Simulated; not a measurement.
# Ti: a line through an energy map

Aim: follow the energy of Ti (P6_3/mmc, No. 194; 2 atoms in the cell) along one coordinate, equal normal strain along x, y and z, with the other held at amplitude of mode 4 (130 cm⁻¹) = −0.113 Å.

Computed with an electronic-structure code (DFT PBE, scalar-relativistic, plane waves, PAW, unless a step's input says otherwise).

3 further runs of the same task are left out: 1 for a known fault of the program, 2 set aside as unsound or not needed.

## 1. The starting structure

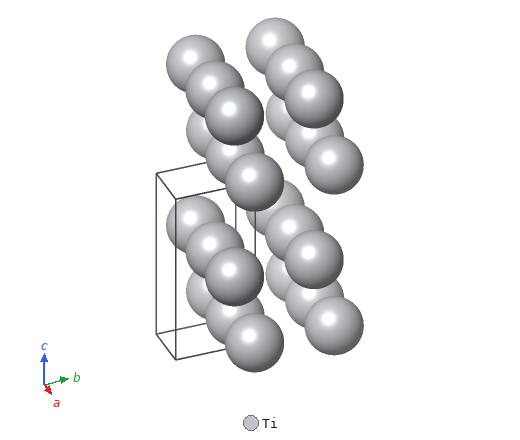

The starting structure, seen slightly off an axis (titanium light grey). 3×2×2 cells are drawn.

Coordinates:

```cif
data_structure
_symmetry_space_group_name_H-M 'P 1'
_symmetry_Int_Tables_number 1
_cell_length_a 2.9383
_cell_length_b 2.9383
_cell_length_c 4.6506
_cell_angle_alpha 90.000
_cell_angle_beta 90.000
_cell_angle_gamma 120.000
_cell_volume 34.77
loop_
_atom_site_label
_atom_site_type_symbol
_atom_site_fract_x
_atom_site_fract_y
_atom_site_fract_z
_atom_site_occupancy
Ti1 Ti 0.33333 0.66667 0.25000 1
Ti2 Ti 0.66667 0.33333 0.75000 1
```

This cell was relaxed beforehand with the same method: volume 17.39 Å³/atom, gap on the mesh none (metal).

## 2. What is varied

The energy is mapped over a normal mode and a strain (zone-centre modes of the cell shown) (x along [1 0 0], y along [1 2 0], z along [0 0 1] of the conventional cell).

The axes are (1) amplitude of mode 4 (130 cm⁻¹), largest displacement in the unstrained cell: 5 values from −0.225 Å; (2) equal normal strain along x, y and z: 5 values from −2.50 %.

Nothing else is relaxed (the pattern is fixed in fractional coordinates). Energies count from the relaxed high-symmetry cell. Points are written as (first, second).

The modes come from a phonon run on the reference cell, made beforehand.

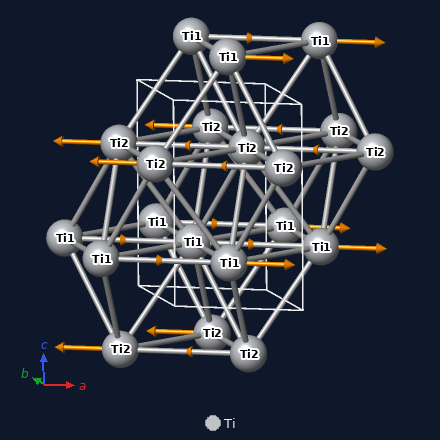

The reference structure; orange arrows give the pattern of the mode.

The patterns, per unit of each coordinate (Å):

```
atom      x1     y1     z1
 Ti1   1.000  0.000  0.000
 Ti2  -1.000  0.000  0.000
```

## 3. The run at (−0.113 Å, −2.50 %)

Contents of input.yaml:

```yaml
crystal:
  lattice:
    - [2.8648004617, 0.0, 0.0]
    - [-1.4324002308, 2.4809899766, 0.0]
    - [0.0, 0.0, 4.5342933688]
  atoms:
    - { symbol: Ti, position: [0.2950453264, 0.6666666667, 0.25] }
    - { symbol: Ti, position: [0.7049546736, 0.3333333333, 0.75] }
basis:
  ecutwfc: 520.0
kpoints:
  mp_grid: { grid: [18, 18, 10] }
hamiltonian:
  xc: pbe
  pseudopotentials: { kind: paw, paw: { folder: soft_1 } }
scf:
  occupations: { method: gaussian, width: 0.15 }
output:
  forces: true
  stress: true
  eigenvalues: true
  write_density: true
  write_potential: true
  elf: true
  volumetric_format: npy
```

Command:

```
$ dft run input.yaml --threads 1 --pin off --max-ram 2048MiB --backend cpu --events-out ev --progress --plain --runs-dir out
```

Standard output:

```text
Warning: RAYON_NUM_THREADS=1 ignored (pool sized by the plan → 1); use --threads N
Engine: dft, aarch64-unknown-linux-gnu
Pseudopotentials: kind: paw
Pseudopotential: Ti, paw, valence charge 12, recommended cutoff 420 eV (normal), <dir>
Functional definition: PBE
  parameter kappa = 0.804
  parameter beta = 0.06672455060314922
  exchange = pbe_x(kappa = kappa, mu = beta*pi^2/3)
  correlation = pbe_c(beta = beta)
Crystal: 2 atoms, lattice volume = 32.228 Å³
Basis set: ecut = 520 eV, 857 PW (Γ), exchange–correlation on 48×48×72 points (8 copies of the dense FFT grid, shifted against one another)
Bands: 16, of which v1, the nominal top of the filled ones, is band 12 counted from 1 (11 counted from 0)
Symmetry: 4 space group operations
Space group: P21/m (ITA 11), of the structure as read, at distance tolerance 3.2e-5 Å
k-points: 984 of 3240
Non-local potential: Ti, projectors of the file, l = 0: 3, l = 1: 2, l = 2: 3, l = 3: 1
PAW form: soft (Blöchl's): semilocal exchange-correlation on the pseudo side does not see the compensation charge
PAW one-centre angular grid: Ti, 590 points (default); XC on 64 Gauss nodes
Initial density: superposition of atomic densities (chi_scale 0.1, normalization cell)
Initial wavefunctions: pseudopotential atomic-orbital guess
Functional: x = pbe(κ = 0.804, μ = 0.2195149727645171), c = pbe(β = 0.06672455060314922)
SCF iter   1: F=—  HF=-4999.597016 eV  |F-HF|=—  |Δ(HF+E_count)|=         —  Δρ=5.75e-2  dr2=1.08e0  ethr=3.10e-3  ⟨swp⟩=3.2  Hψ=60499  notcnv=0
preconditioner: auto → none  [metal: Δε(μ)=0.001 eV  Ē_g=3.301 eV  σ=0.150 eV  W_gap=0.00  n_scr=8 (ndim 8)  ℏωp=18.5 eV  f_vac=0.000  D(μ)=2.05/eV (n_scr^D=22)  sad-step TF]
SCF iter   2: F=—  HF=-4999.333668 eV  |F-HF|=—  |Δ(HF+E_count)|=   2.63e-1  Δρ=2.95e-2  dr2=2.99e-1  ethr=3.10e-3  ⟨swp⟩=2.4  Hψ=29577  notcnv=0  defer=5
SCF iter   3: F=—  HF=-4999.245907 eV  |F-HF|=—  |Δ(HF+E_count)|=   8.78e-2  Δρ=1.84e-3  dr2=6.49e-4  ethr=1.25e-3  ⟨swp⟩=2.5  Hψ=26975  notcnv=0  defer=5
SCF iter   4: F=—  HF=-4999.246468 eV  |F-HF|=—  |Δ(HF+E_count)|=   5.61e-4  Δρ=2.54e-4  dr2=1.27e-5  ethr=2.70e-6  ⟨swp⟩=2.0  Hψ=22976  notcnv=0  defer=5
SCF iter   5: F=—  HF=-4999.246485 eV  |F-HF|=—  |Δ(HF+E_count)|=   1.73e-5  Δρ=8.05e-5  dr2=1.29e-6  ethr=5.30e-8  ⟨swp⟩=2.3  Hψ=25839  notcnv=0  defer=5
SCF iter   6: F=-4999.246485 eV  HF=-4999.246485 eV  |F-HF|=3.17e-8  |Δ(HF+E_count)|=   5.93e-7  Δρ=1.38e-5  dr2=3.56e-8  ethr=4.17e-10  ⟨swp⟩=5.2  Hψ=95288  notcnv=0
SCF 1 converged in 6 iterations: F = -4999.246485 eV  dr2 = 3.56e-8
SCF converged after 6 iterations
Free energy (F): -4999.246485 eV
Harris-Foulkes:  -4999.246485 eV  (|F-HF|=3.17e-8)
Internal energy: -4999.220062 eV  (E = F + TS)
E sigma→0 (E₀):  -4999.233273 eV
Entropy (-TS):   -0.026423 eV (-13.211 meV/atom)
Fermi energy:    14.457073 eV
--- Per-component energies (eV) ---
  E_band       = -286.147193
  E_kinetic    = 566.693753
  E_local      = -1665.737258  (includes V_loc(G=0)·N_el)
  E_nonlocal   = 121.786427
  E_hartree    = 666.683140
  E_xc         = -233.680123
  E_vxc        = -292.758768  (∫ρ·V_xc dr)
  E_paw        = -2085.291659  (= ΣΔE_a)
  E_vpaw       = -349.497545  (= ΣTr[D̂ρ^β])
  E_aug_tail   = -0.000058  (compensation charges beyond the density's cutoff)
  E_ewald      = -2369.674284
  E_smearing   = -0.026423  (= −TS)
  E_closure    = 0.000000  (closes the sum)
  Σ components = -4999.246485   (vs F -4999.246485, Δ=0.00e0)
--- Forces (eV/Å), atoms counted from 1 ---
  atom   1  Ti     0.26908823     0.00938046     0.00000000
  atom   2  Ti    -0.26908823    -0.00938046     0.00000000
  max |Σ_I F_I| component: 0.00e0 eV/Å
--- Stress (GPa, compression-positive) ---
        9.421823       2.960839       0.000000
        2.960840       8.766585       0.000000
        0.000000       0.000000      10.086352
  P = ⅓ Tr σ = 9.4249 GPa (94.249 kbar)
--- Band table (eV; the first three rows and the last of 984) ---
  k-point 0: bands = ["-42.1780", "-41.9833", "-18.8907", "-18.1122", "-18.0344", "-17.9801", "-17.9481", "-17.9273", "8.1732", "11.6497", "15.1828", "15.2332", "15.4667", "15.5036", "15.8234", "15.9167"]
  k-point 1: bands = ["-42.1733", "-41.9881", "-18.8689", "-18.1090", "-18.0341", "-17.9813", "-17.9701", "-17.9317", "8.2639", "11.6188", "15.1469", "15.1820", "15.3119", "15.4638", "15.7637", "16.0235"]
  k-point 2: bands = ["-42.1597", "-42.0022", "-18.8053", "-18.1049", "-18.0448", "-18.0164", "-17.9850", "-17.9445", "8.5300", "11.4953", "14.9276", "15.0471", "15.1630", "15.3398", "15.6115", "15.9379"]
  k-point 983: bands = ["-41.9833", "-41.9833", "-18.7155", "-18.7155", "-18.2327", "-18.2327", "-18.1372", "-18.1372", "11.8875", "11.8875", "13.4328", "13.4328", "15.9111", "15.9111", "16.4771", "16.4771"]
```

Run time: 76 s. Hardware: 1 thread of Arm Neoverse N1, shared host; peak memory 0.78 GiB.

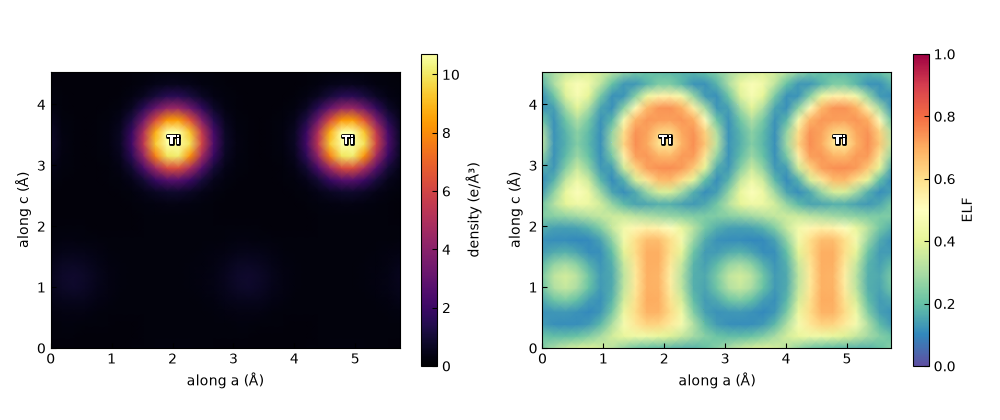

Density (left) and ELF (right) in a lattice plane of the grid's cell (edges 2.86 and 4.53 Å, at 0.333 of the third edge), which holds Ti. Only atoms in the plane are labelled; the density scale stops at 10.70 e/Å³. Both are smooth fields of the valence electrons: close to the nuclei they are not physical.

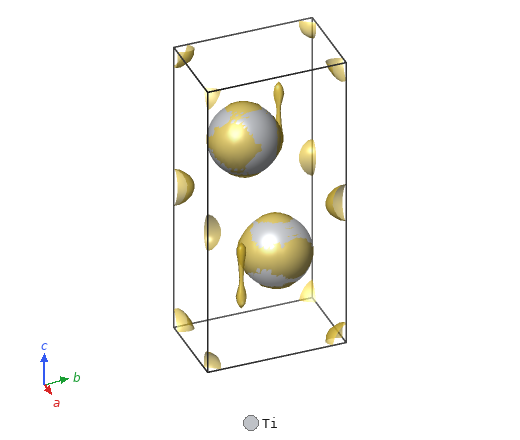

Surface of ELF = 0.70, drawn in one cell.

Maxima of ELF outside the ion cores: 0.76 between the atoms, 1.9 Å from Ti.

On the map this point reads 105 meV.

## 4. Changing settings: ecutwfc 450 eV

input.yaml: that of step 3 with these lines changed.

```diff
@@ -9,3 +9,3 @@
 basis:
-  ecutwfc: 520.0
+  ecutwfc: "450 eV"
 kpoints:
@@ -19,7 +19,3 @@
   forces: true
+  eigenvalues: true
   stress: true
-  eigenvalues: true
-  write_density: true
-  write_potential: true
-  elf: true
-  volumetric_format: npy
```

Command:

```
$ dft run input.yaml --threads 1 --pin off --max-ram 2048MiB --backend cpu --events-out ev --progress --plain --runs-dir out
```

Standard output:

```text
Warning: RAYON_NUM_THREADS=1 ignored (pool sized by the plan → 1); use --threads N
[... 8 set-up lines as earlier in the session ...]
Crystal: 2 atoms, lattice volume = 32.228 Å³
Basis set: ecut = 450 eV, 687 PW (Γ), exchange–correlation on 40×40×64 points (8 copies of the dense FFT grid, shifted against one another)
Bands: 16, of which v1, the nominal top of the filled ones, is band 12 counted from 1 (11 counted from 0)
[... 2 set-up lines as earlier in the session ...]
k-points: 984 of 3240
[... 6 set-up lines as earlier in the session ...]
SCF iter   1: F=—  HF=-4999.595453 eV  |F-HF|=—  |Δ(HF+E_count)|=         —  Δρ=5.76e-2  dr2=1.08e0  ethr=3.10e-3  ⟨swp⟩=3.2  Hψ=60655  notcnv=0
preconditioner: auto → none  [metal: Δε(μ)=0.001 eV  Ē_g=3.301 eV  σ=0.150 eV  W_gap=0.00  n_scr=8 (ndim 8)  ℏωp=18.5 eV  f_vac=0.000  D(μ)=2.05/eV (n_scr^D=22)  sad-step TF]
SCF iter   2: F=—  HF=-4999.331979 eV  |F-HF|=—  |Δ(HF+E_count)|=   2.63e-1  Δρ=2.95e-2  dr2=3.00e-1  ethr=3.10e-3  ⟨swp⟩=2.4  Hψ=29541  notcnv=0  defer=5
SCF iter   3: F=—  HF=-4999.243763 eV  |F-HF|=—  |Δ(HF+E_count)|=   8.82e-2  Δρ=1.83e-3  dr2=6.53e-4  ethr=1.25e-3  ⟨swp⟩=2.5  Hψ=26925  notcnv=0  defer=5
SCF iter   4: F=—  HF=-4999.244279 eV  |F-HF|=—  |Δ(HF+E_count)|=   5.15e-4  Δρ=2.46e-4  dr2=1.26e-5  ethr=2.72e-6  ⟨swp⟩=2.0  Hψ=22965  notcnv=0  defer=5
SCF iter   5: F=—  HF=-4999.244303 eV  |F-HF|=—  |Δ(HF+E_count)|=   2.41e-5  Δρ=7.81e-5  dr2=1.21e-6  ethr=5.23e-8  ⟨swp⟩=2.4  Hψ=25976  notcnv=0  defer=5
SCF iter   6: F=-4999.244302 eV  HF=-4999.244302 eV  |F-HF|=3.09e-8  |Δ(HF+E_count)|=   5.49e-7  Δρ=1.36e-5  dr2=3.43e-8  ethr=4.17e-10  ⟨swp⟩=2.5  Hψ=60161  notcnv=0
SCF 1 converged in 6 iterations: F = -4999.244302 eV  dr2 = 3.43e-8
SCF converged after 6 iterations
Free energy (F): -4999.244302 eV
Harris-Foulkes:  -4999.244302 eV  (|F-HF|=3.09e-8)
Internal energy: -4999.217878 eV  (E = F + TS)
E sigma→0 (E₀):  -4999.231090 eV
Entropy (-TS):   -0.026424 eV (-13.212 meV/atom)
Fermi energy:    14.457712 eV
--- Per-component energies (eV) ---
  E_band       = -286.131996
  E_kinetic    = 566.674694
  E_local      = -1665.691337  (includes V_loc(G=0)·N_el)
  E_nonlocal   = 121.754577
  E_hartree    = 666.649319
  E_xc         = -233.677944
  E_vxc        = -292.756441  (∫ρ·V_xc dr)
  E_paw        = -2085.252790  (= ΣΔE_a)
  E_vpaw       = -349.411862  (= ΣTr[D̂ρ^β])
  E_aug_tail   = -0.000113  (compensation charges beyond the density's cutoff)
  E_ewald      = -2369.674284
  E_smearing   = -0.026424  (= −TS)
  E_closure    = 0.000000  (closes the sum)
  Σ components = -4999.244302   (vs F -4999.244302, Δ=0.00e0)
--- Forces (eV/Å), atoms counted from 1 ---
  atom   1  Ti     0.26963554     0.00918116     0.00000000
  atom   2  Ti    -0.26963554    -0.00918116     0.00000000
  max |Σ_I F_I| component: 0.00e0 eV/Å
--- Stress (GPa, compression-positive) ---
        9.422734       2.957951       0.000000
        2.957952       8.762349       0.000000
        0.000000       0.000000      10.092440
  P = ⅓ Tr σ = 9.4258 GPa (94.258 kbar)
--- Band table (eV; the first three rows and the last of 984) ---
  k-point 0: bands = ["-42.1773", "-41.9825", "-18.8902", "-18.1117", "-18.0339", "-17.9795", "-17.9475", "-17.9268", "8.1739", "11.6502", "15.1833", "15.2337", "15.4672", "15.5049", "15.8239", "15.9171"]
  k-point 1: bands = ["-42.1726", "-41.9873", "-18.8683", "-18.1084", "-18.0335", "-17.9807", "-17.9695", "-17.9312", "8.2645", "11.6193", "15.1475", "15.1826", "15.3129", "15.4646", "15.7642", "16.0239"]
  k-point 2: bands = ["-42.1590", "-42.0014", "-18.8047", "-18.1044", "-18.0442", "-18.0158", "-17.9844", "-17.9439", "8.5307", "11.4960", "14.9287", "15.0477", "15.1636", "15.3404", "15.6121", "15.9384"]
  k-point 983: bands = ["-41.9825", "-41.9825", "-18.7150", "-18.7150", "-18.2321", "-18.2321", "-18.1366", "-18.1366", "11.8881", "11.8881", "13.4335", "13.4335", "15.9119", "15.9119", "16.4777", "16.4777"]
```

Wall time 45 s (1 thread of Arm Neoverse N1, shared host); peak memory 0.7 GiB.

```
    run     ending  energy change  pressure (GPa)  gap (eV)  force (eV/Å)  cycles  time
 step 3  converged              0             9.4      0.00          0.27       6  76 s
variant  converged  +1.1 meV/atom             9.4      0.00          0.27       6  45 s
```

Changing the cutoff moves the energy by +1.1 meV/atom. The lower cutoff gives the higher energy: the smaller basis describes the state less well.

## 5. The run at (−0.113 Å, −1.25 %)

input.yaml: that of step 3 with these lines changed.

```diff
@@ -2,5 +2,5 @@
   lattice:
-    - [2.8648004617, 0.0, 0.0]
-    - [-1.4324002308, 2.4809899766, 0.0]
-    - [0.0, 0.0, 4.5342933688]
+    - [2.9015286727, 0.0, 0.0]
+    - [-1.4507643364, 2.5127975404, 0.0]
+    - [0.0, 0.0, 4.592425335]
   atoms:
@@ -21,5 +21 @@
   eigenvalues: true
-  write_density: true
-  write_potential: true
-  elf: true
-  volumetric_format: npy
```

Command:

```
$ dft run input.yaml --threads 1 --pin off --max-ram 2048MiB --backend cpu --events-out ev --progress --plain --runs-dir out
```

Standard output:

```text
Warning: RAYON_NUM_THREADS=1 ignored (pool sized by the plan → 1); use --threads N
[... 8 set-up lines as earlier in the session ...]
Crystal: 2 atoms, lattice volume = 33.483 Å³
Basis set: ecut = 520 eV, 929 PW (Γ), exchange–correlation on 48×48×72 points (8 copies of the dense FFT grid, shifted against one another)
Bands: 16, of which v1, the nominal top of the filled ones, is band 12 counted from 1 (11 counted from 0)
[... 2 set-up lines as earlier in the session ...]
k-points: 984 of 3240
[... 6 set-up lines as earlier in the session ...]
SCF iter   1: F=—  HF=-4999.665464 eV  |F-HF|=—  |Δ(HF+E_count)|=         —  Δρ=5.77e-2  dr2=1.15e0  ethr=3.10e-3  ⟨swp⟩=3.2  Hψ=60157  notcnv=0
preconditioner: auto → none  [metal: Δε(μ)=0.005 eV  Ē_g=3.214 eV  σ=0.150 eV  W_gap=0.02  n_scr=8 (ndim 8)  ℏωp=18.2 eV  f_vac=0.000  D(μ)=2.11/eV (n_scr^D=22)  sad-step TF]
SCF iter   2: F=—  HF=-4999.391778 eV  |F-HF|=—  |Δ(HF+E_count)|=   2.74e-1  Δρ=2.95e-2  dr2=3.18e-1  ethr=3.10e-3  ⟨swp⟩=2.4  Hψ=30011  notcnv=0  defer=4
SCF iter   3: F=—  HF=-4999.299167 eV  |F-HF|=—  |Δ(HF+E_count)|=   9.26e-2  Δρ=1.80e-3  dr2=6.41e-4  ethr=1.33e-3  ⟨swp⟩=2.4  Hψ=25776  notcnv=0  defer=4
SCF iter   4: F=—  HF=-4999.299744 eV  |F-HF|=—  |Δ(HF+E_count)|=   5.77e-4  Δρ=2.60e-4  dr2=1.32e-5  ethr=2.67e-6  ⟨swp⟩=2.0  Hψ=24316  notcnv=0  defer=4
SCF iter   5: F=—  HF=-4999.299751 eV  |F-HF|=—  |Δ(HF+E_count)|=   7.26e-6  Δρ=7.92e-5  dr2=1.30e-6  ethr=5.49e-8  ⟨swp⟩=2.4  Hψ=25894  notcnv=0  defer=4
SCF iter   6: F=-4999.299751 eV  HF=-4999.299751 eV  |F-HF|=3.77e-8  |Δ(HF+E_count)|=   5.94e-7  Δρ=1.48e-5  dr2=4.24e-8  ethr=4.17e-10  ⟨swp⟩=2.3  Hψ=60244  notcnv=0
SCF 1 converged in 6 iterations: F = -4999.299751 eV  dr2 = 4.24e-8
SCF converged after 6 iterations
Free energy (F): -4999.299751 eV
Harris-Foulkes:  -4999.299751 eV  (|F-HF|=3.77e-8)
Internal energy: -4999.272487 eV  (E = F + TS)
E sigma→0 (E₀):  -4999.286119 eV
Entropy (-TS):   -0.027263 eV (-13.632 meV/atom)
Fermi energy:    13.831022 eV
--- Per-component energies (eV) ---
  E_band       = -302.080389
  E_kinetic    = 564.432126
  E_local      = -1707.798119  (includes V_loc(G=0)·N_el)
  E_nonlocal   = 121.373852
  E_hartree    = 680.194781
  E_xc         = -232.976051
  E_vxc        = -291.800937  (∫ρ·V_xc dr)
  E_paw        = -2084.820612  (= ΣΔE_a)
  E_vpaw       = -348.676776  (= ΣTr[D̂ρ^β])
  E_aug_tail   = -0.000059  (compensation charges beyond the density's cutoff)
  E_ewald      = -2339.678407
  E_smearing   = -0.027263  (= −TS)
  E_closure    = 0.000000  (closes the sum)
  Σ components = -4999.299751   (vs F -4999.299751, Δ=0.00e0)
--- Forces (eV/Å), atoms counted from 1 ---
  atom   1  Ti     0.28699190     0.01578894    -0.00000000
  atom   2  Ti    -0.28699190    -0.01578894     0.00000000
  max |Σ_I F_I| component: 5.55e-17 eV/Å
--- Stress (GPa, compression-positive) ---
        4.315782       2.822457      -0.000000
        2.822458       3.703593       0.000000
       -0.000000       0.000000       4.910192
  P = ⅓ Tr σ = 4.3099 GPa (43.099 kbar)
--- Band table (eV; the first three rows and the last of 984) ---
  k-point 0: bands = ["-42.8680", "-42.7006", "-19.5285", "-18.8354", "-18.7670", "-18.7185", "-18.6926", "-18.6699", "7.6194", "11.1180", "14.5375", "14.5915", "14.7564", "14.8118", "15.1500", "15.2343"]
  k-point 1: bands = ["-42.8640", "-42.7048", "-19.5091", "-18.8326", "-18.7667", "-18.7196", "-18.7119", "-18.6738", "7.7069", "11.0807", "14.5033", "14.5246", "14.6110", "14.7903", "15.0935", "15.3374"]
  k-point 2: bands = ["-42.8522", "-42.7169", "-19.4526", "-18.8295", "-18.7770", "-18.7513", "-18.7228", "-18.6852", "7.9641", "10.9380", "14.2278", "14.4078", "14.5210", "14.6850", "14.9496", "15.2596"]
  k-point 983: bands = ["-42.7010", "-42.7010", "-19.3694", "-19.3694", "-18.9449", "-18.9449", "-18.8570", "-18.8570", "11.3598", "11.3598", "12.8577", "12.8577", "15.1864", "15.1864", "15.7669", "15.7669"]
```

Wall time 54 s (1 thread of Arm Neoverse N1, shared host); peak memory 0.81 GiB.

That is 52 meV from the zero.

(Part 1 of 2 ends here.)
